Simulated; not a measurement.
# How AlP expands on heating

AlP in the cubic space group F4̄3m, with a = 5.432 Å. Computed with LDA phonons from Quantum ESPRESSO in the quasi-harmonic approximation.

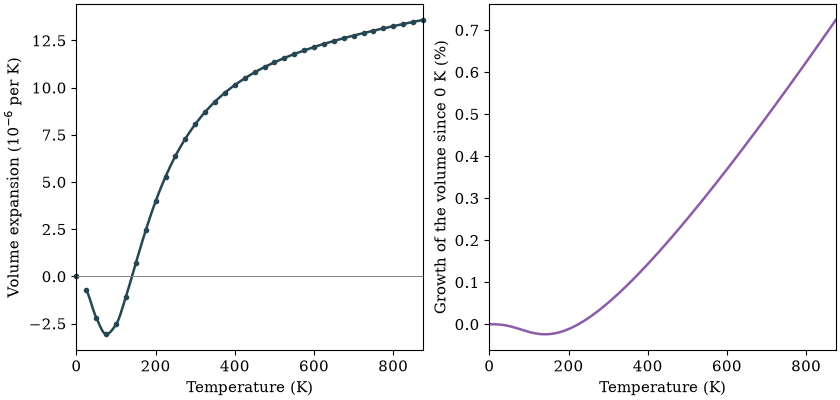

At 300 K the volume grows by 8.1 × 10⁻⁶ per kelvin, which is 2.7 × 10⁻⁶ for a length. Below about 140 K the coefficient is negative: there the crystal contracts as it warms. From 0 to 875 K the volume grows by 0.72 % in all. These are quasi-harmonic values: phonons at several volumes, no other anharmonic effects.

Measured cost of this study's runs, whether or not they are used above (LDA, AlP, cutoff 40 Ry), on shared hosts:

| program | run | atoms | k-mesh | supercell | hardware | runs | wall time |
| --- | --- | --- | --- | --- | --- | --- | --- |
| Quantum ESPRESSO's pw.x | SCF | 2 | 6×6×6 | – | 8 MPI ranks of Arm Neoverse V2 | 1 | 1.2 s |
| Quantum ESPRESSO's pw.x | cell relaxation | 2 | 8×8×8 | – | 8 MPI ranks of Arm Neoverse V2 | 1 | 3.9 s |
| Quantum ESPRESSO's pw.x | SCF | 2 | 8×8×8 | – | 8 MPI ranks of Arm Neoverse V2 | 6 | 1.6 to 1.7 s each |
| Quantum ESPRESSO's ph.x | phonons by linear response | 2 | 8×8×8 | – | 8 MPI ranks of Arm Neoverse V2 | 6 | 13 to 15 s each |
| Quantum ESPRESSO's pw.x | SCF | 54 in the unit cell | 2×2×2 | 3×3×3 | 4 MPI ranks of Arm Neoverse V2 | 7 | 9.6 to 10 min each |

Each time is that of one step. Some steps read the files of earlier runs, which need not all be listed here.

[This study's Quantum ESPRESSO runs used version 7.5.]
